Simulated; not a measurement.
**C₂H₃Cl₂N: trial inputs and their diagnosis**

Aim: try 3 inputs for C₂H₃Cl₂N as typed, read how each ends, and find what has to change.

Computed with an electronic-structure code, Gaussian basis. Level: the settings change from run to run.

### Step 1. The geometry

An earlier PBE0-D4 in a triple-zeta def2 set relaxation fixed the geometry.

SMILES `CN=C(Cl)Cl`, 8 atoms, charge 0, spin multiplicity 1.

Atoms are counted from 1 here; the program's logs count them from 0.

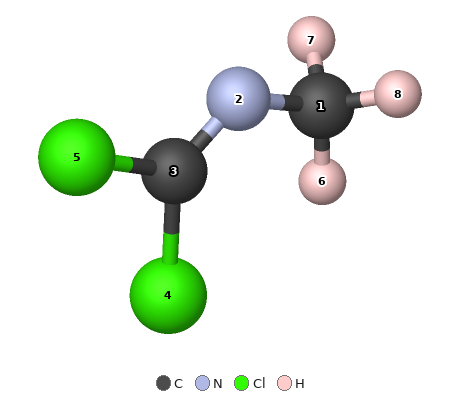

The structure; carbon dark grey, nitrogen light blue, chlorine green, hydrogen pink; atoms are numbered from 1 in the order of the file.

### Step 2. Attempt 1

in.yaml

```yaml
crystal:
  periodic: [false, false, false]
  atoms:
    - {symbol: C, position_ang: [-1.010880, -1.046127, 1.543989]}
    - {symbol: N, position_ang: [-0.074194, 1.268770, 0.489750]}
    - {symbol: C, position_ang: [1.089027, 1.402044, -1.530562]}
    - {symbol: Cl, position_ang: [1.855172, -1.110301, -3.536045]}
    - {symbol: Cl, position_ang: [2.159786, 4.246769, -2.684503]}
    - {symbol: H, position_ang: [-0.588626, -2.716419, 0.402817]}
    - {symbol: H, position_ang: [-0.201690, -1.278133, 3.428793]}
    - {symbol: H, position_ang: [-3.054551, -0.874507, 1.780315]}
basis:
  gaussian: {orbitals: aug-cc-pVTZ, point_charges: [{charge: 2.00, position_ang: [5.267, -0.353, 0.613]}]}
magnetization: {spin_polarized: true, initial_magnetization: 0}
hamiltonian: {xc: {name: r2SCAN0}, dispersion: d3bj}
scf: {lower_state_search: off}
output: {forces: true}
```

Command:

```console
dft run in.yaml --threads 2 --pin off --events-out ev --progress --plain --max-ram 4352MiB
```

The log of the run:

```text
Warning: the engine holds no damping parameters fitted to this dispersion correction and functional, so the run takes those fitted to r2scan0 beside the three-body term, which d3bj leaves out (hamiltonian.dispersion, under Limitations)
Functional definition: r2SCAN0
  name "r2SCAN0"
  cite "Bursch, Neugebauer, Ehlert & Grimme, J. Chem. Phys. 156, 134105 (2022) doi:10.1063/5.0086040"
  cite "Furness, Kaplan, Ning, Perdew & Sun, J. Phys. Chem. Lett. 11, 8208 (2020) doi:10.1021/acs.jpclett.0c02405"
  cite "Furness, Kaplan, Ning, Perdew & Sun, J. Phys. Chem. Lett. 11, 9248 (2020) doi:10.1021/acs.jpclett.0c03077"
  parent r2scan
  parameter a = 0.25
  parameter k0 = 0.174
  parameter k1 = 0.065
  parameter a1 = 4.9479
  exchange = (1 - a)*r2scan_x(k0 = k0, k1 = k1, a1 = a1) + a*exact_x
  correlation = r2scan_c
these checks for a lower state are left out or cut short: stability, starts, cluster_reference, orbital_swaps, neighbouring_geometries, increment
1543 factors; their error is unknown
mean field evaluation 1: about -28586.5434 eV, gradient 6.7e1 eV
mean field evaluation 2: about -27906.0332 eV, gradient 2.1e2 eV
mean field evaluation 4: about -28126.3891 eV, gradient 1.9e2 eV
mean field evaluation 8: about -28622.7028 eV, gradient 2.7e0 eV
mean field evaluation 16: about -28628.3451 eV, gradient 6.8e-1 eV
Error: SIGTERM received: run cancelled behind 28 evaluations of the mean field
```

It took 94 s on 2 threads of AMD EPYC 7R43, shared host.

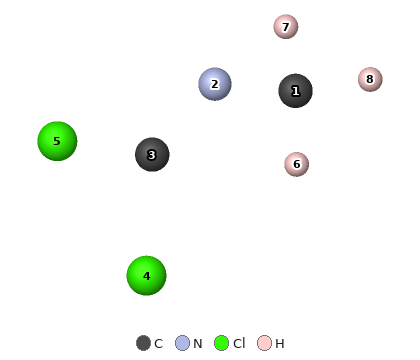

The geometry of this input.

**Diagnosis.** Time ran out. The coordinates are in bohr but typed as ångström. The shortest distance is 2.06 Å (C1–H7), against 1.09 Å in the relaxed molecule. Cure: take the coordinates from the file in ångström, and remove the point charge.

### Step 3. Attempt 2

in.yaml

```yaml
crystal:
  periodic: [false, false, false]
  atoms:
    - {symbol: C, position_ang: [-1.176855, -1.217890, 1.797496]}
    - {symbol: N, position_ang: [-0.086376, 1.477088, 0.570162]}
    - {symbol: C, position_ang: [1.267833, 1.632245, -1.781864]}
    - {symbol: Cl, position_ang: [2.159771, -1.292601, -4.116626]}
    - {symbol: Cl, position_ang: [2.514400, 4.944043, -3.125269]}
    - {symbol: H, position_ang: [-0.685272, -3.162426, 0.468955]}
    - {symbol: H, position_ang: [-0.234805, -1.487989, 3.991764]}
    - {symbol: H, position_ang: [-3.556076, -1.018091, 2.072624]}
basis:
  gaussian: {orbitals: 6-31G}
total_charge: 1
magnetization: {spin_polarized: true, initial_magnetization: 1}
hamiltonian: {xc: {name: PBE-QIDH}}
output: {forces: true}
```

Launched as before.

The log of the run:

```text
Functional definition: PBE-QIDH
  name "PBE-QIDH"
  cite "Brémond, Sancho-García, Pérez-Jiménez & Adamo, J. Chem. Phys. 141, 031101 (2014) doi:10.1063/1.4890314"
  cite "Perdew, Burke & Ernzerhof, Phys. Rev. Lett. 77, 3865 (1996) doi:10.1103/PhysRevLett.77.3865"
  parameter a = 3^(-1/3)
  parameter c = 1/3
  exchange = (1 - a)*pbe_x + a*exact_x
  correlation = (1 - c)*pbe_c + c*(mp2_os + mp2_ss)
762 factors; integrals over basis functions are off by at most 2.2e-4 eV
mean field evaluation 1: about -28501.5938 eV, gradient 7.9e1 eV
mean field evaluation 2: about -28501.6252 eV, gradient 7.9e1 eV
mean field evaluation 4: about -28475.2126 eV, gradient 5.9e1 eV
mean field evaluation 8: about -28569.9920 eV, gradient 1.3e1 eV
mean field evaluation 16: about -28591.1182 eV, gradient 4.4e-1 eV
mean field evaluation 32: about -28591.2322 eV, gradient 2.4e-1 eV
mean field evaluation 64: about -28560.2019 eV, gradient 2.5e1 eV
mean field evaluation 96: about -28593.6163 eV, gradient 1.1e-2 eV
mean field evaluation 128: about -28592.9803 eV, gradient 1.6e-1 eV
mean field evaluation 160: about -28591.2885 eV, gradient 1.1e1 eV
mean field evaluation 192: about -28593.6164 eV, gradient 1.8e-3 eV
mean field evaluation 224: about -28593.6163 eV, gradient 5.5e-2 eV
mean field evaluation 256: about -28593.6110 eV, gradient 2.4e-2 eV
mean field evaluation 288: about -28593.5488 eV, gradient 8.1e-1 eV
mean field evaluation 320: about -28593.6179 eV, gradient 1.0e-5 eV
Error: SIGTERM received: run cancelled behind 333 evaluations of the mean field
```

Run time: 91 s. Hardware: 2 threads of AMD EPYC 7R43, shared host.

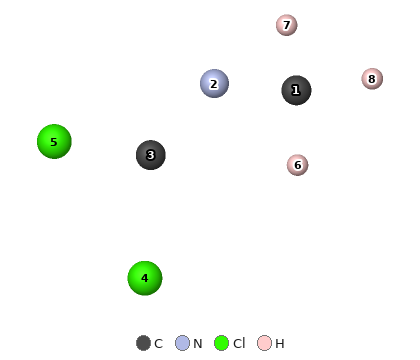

The geometry of this input.

**Diagnosis.** The run hit its time limit. The geometry is stretched to more than twice its size. The shortest distance is 2.40 Å (C1–H7), against 1.09 Å in the relaxed molecule. It also asks for charge 1 and multiplicity 2, another species or state than the molecule above. Cure: use the relaxed coordinates, and set charge and spin to those of the species named.

### Step 4. Attempt 3

in.yaml

```yaml
crystal:
  periodic: [false, false, false]
  atoms:
    - {symbol: C, position_ang: [-0.534934, -0.553587, 0.817044]}
    - {symbol: N, position_ang: [-0.039262, 0.671404, 0.259165]}
    - {symbol: C, position_ang: [0.576288, 0.741929, -0.809938]}
    - {symbol: Cl, position_ang: [0.981714, -0.587546, -1.871194]}
    - {symbol: Cl, position_ang: [1.142909, 2.247292, -1.420577]}
    - {symbol: H, position_ang: [-0.311487, -1.437467, 0.213161]}
    - {symbol: H, position_ang: [-0.106729, -0.676359, 1.814438]}
    - {symbol: H, position_ang: [-1.616398, -0.462769, 0.942102]}
basis:
  gaussian: {orbitals: cc-pVTZ-DK, nuclear_model: gaussian, point_charges: [{charge: 1.00, position_ang: [4.715, 0.342, -0.903]}]}
hamiltonian: {xc: {name: wB97X-D}, dispersion: d3bj}
output: {forces: true}
```

Launched as before.

The log of the run:

```text
Error: YAML parse error: error: line 14 column 19: hamiltonian.xc: no functional is named "wB97X-D"; the names, which are not case-sensitive, are SVWN5, SPW92, PBE, PBE0, PBEsol, revPBE, revPBE0, RPBE, rPW86-PBE, HSE06, wPBEh, LC-wPBE, HISS, HF, BLYP, B3LYP, B3LYP5, BHLYP, CAM-B3LYP, r2SCAN, r2SCANh, r2SCAN0, r2SCAN50, B97, wB97, wB97X, wB97X-V, B97M-V, wB97M-V, B2PLYP, B2GP-PLYP, PBE0-DH, PBE-QIDH
  --> <input>:14:19
   |
12 | basis:
13 |   gaussian: {orbitals: cc-pVTZ-DK, nuclear_model: gaussian, point_charges: [{charge…
14 | hamiltonian: {xc: {name: wB97X-D}, dispersion: d3bj}
   |                   ^ hamiltonian.xc: no functional is named "wB97X-D"; the names, which are not case-sensitive, are SVWN5, SPW92, PBE, PBE0, PBEsol, revPBE, revPBE0, RPBE, rPW86-PBE, HSE06, wPBEh, LC-wPBE, HISS, HF, BLYP, B3LYP, B3LYP5, BHLYP, CAM-B3LYP, r2SCAN, r2SCANh, r2SCAN0, r2SCAN50, B97, wB97, wB97X, wB97X-V, B97M-V, wB97M-V, B2PLYP, B2GP-PLYP, PBE0-DH, PBE-QIDH
15 | output: {forces: true}
   |
```

It took 0.05 s on 2 threads of AMD EPYC 7R43, shared host.

Diagnosis: The program refused the input. The method's name isn't one that the program takes here. Cure: name a functional that the program knows, and remove the point charge.

### Step 5. Summary

```csv
attempt,level,ended,cause,time
1,r2SCAN0/aug-cc-pVTZ,timeout,the coordinates are in bohr but typed as ångström,94 s
2,PBE-QIDH/6-31G,timeout,the geometry is stretched to more than twice its size,91 s
3,wB97X-D/cc-pVTZ-DK,refused,the method's name isn't one that the program takes here,0.05 s
```

In words: 2 timeout, 1 refused. A refusal costs next to no computing time.
